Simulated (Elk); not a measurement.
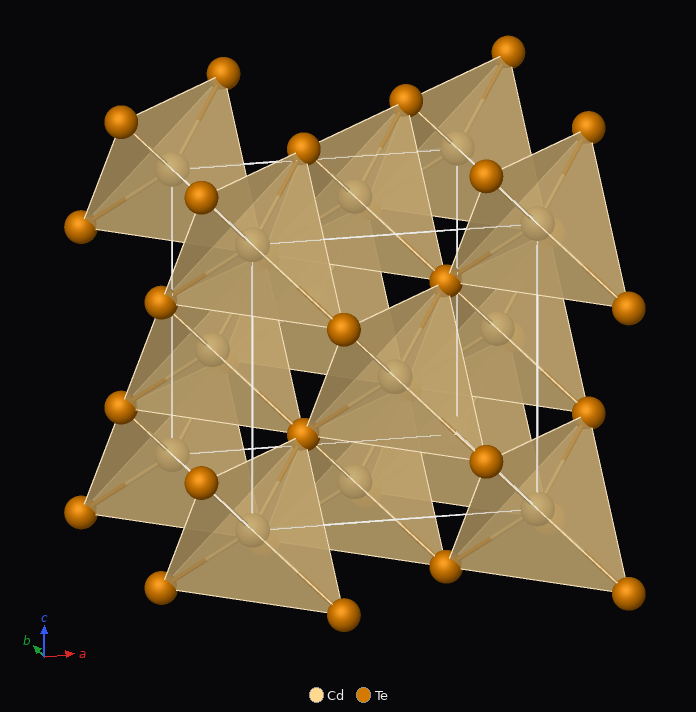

Shown here is a polyhedral view of the crystal, taken slightly off an axis. The frame is the conventional unit cell; atoms at its boundary are shown with their periodic copies. A few atoms beyond the faces are included. Cell: a = 6.564 Å, b = 6.564 Å, c = 6.564 Å, α = 90.00°, β = 90.00°, γ = 90.00°.

Summary of the structure:

- The stoichiometry is CdTe.
- The structure has F-43m (No. 216) symmetry and a face-centred cubic lattice.
- Type of structure: zinc blende (sphalerite type).
- The cell comprises 4 formula units: 4 Cd, 4 Te.
- The polyhedra are CdTe4 tetrahedra; they share corners.
- Cd is linked to four Te in a tetrahedral arrangement at about 2.8 Å. About every Te there are four Cd in a tetrahedral arrangement at about 2.8 Å.
- The bonds build a three-dimensional framework.

Provenance: a structure listed in the Materials Project. Earlier steps of the study may have refined or changed the cell and positions. It went into a calculation with Elk.

Timing: the Elk run behind this (2 atoms in its input) took 44 s (wall time) on one thread (processor not recorded).
